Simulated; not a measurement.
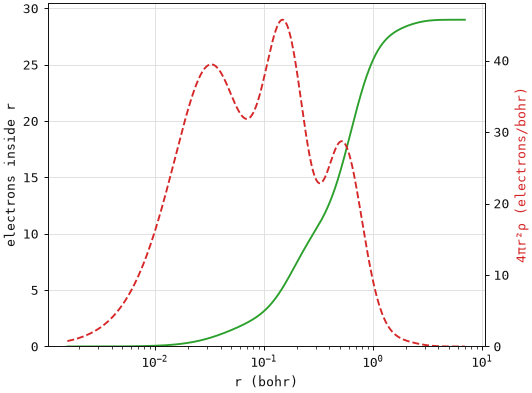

The Ge³⁺ ion; electrons: [Ar] 3d10 4p1 (4p1/2: 1). All numbers are computed, not measured: Dirac Kohn-Sham, BLYP, spin-unpolarised, spherical densities, finite nucleus (the in-house radial solver).

```
Z 32
configuration [Ar] 3d10 4p1 4p0
relativity Dirac
functional b88,lyp
spin unpolarised
j_filling energy
nucleus finite rms 4.0742 fm
c 137.035999084
```

The plot shows the number of electrons inside radius r (solid) and the radial density 4πr²ρ (dashed).

**Read the plot.**

The count levels off at 29 electrons. Half of them lie within 0.466 bohr, 90 % within 1.09 bohr and 99 % within 2.50 bohr. The radial density has minima at 0.0697 and 0.327 bohr, where the count stands at 2.1 and 11.0; these part the shells that the density resolves.

Timing: the run behind this took 0.09 s of wall time on one thread (processor not recorded).
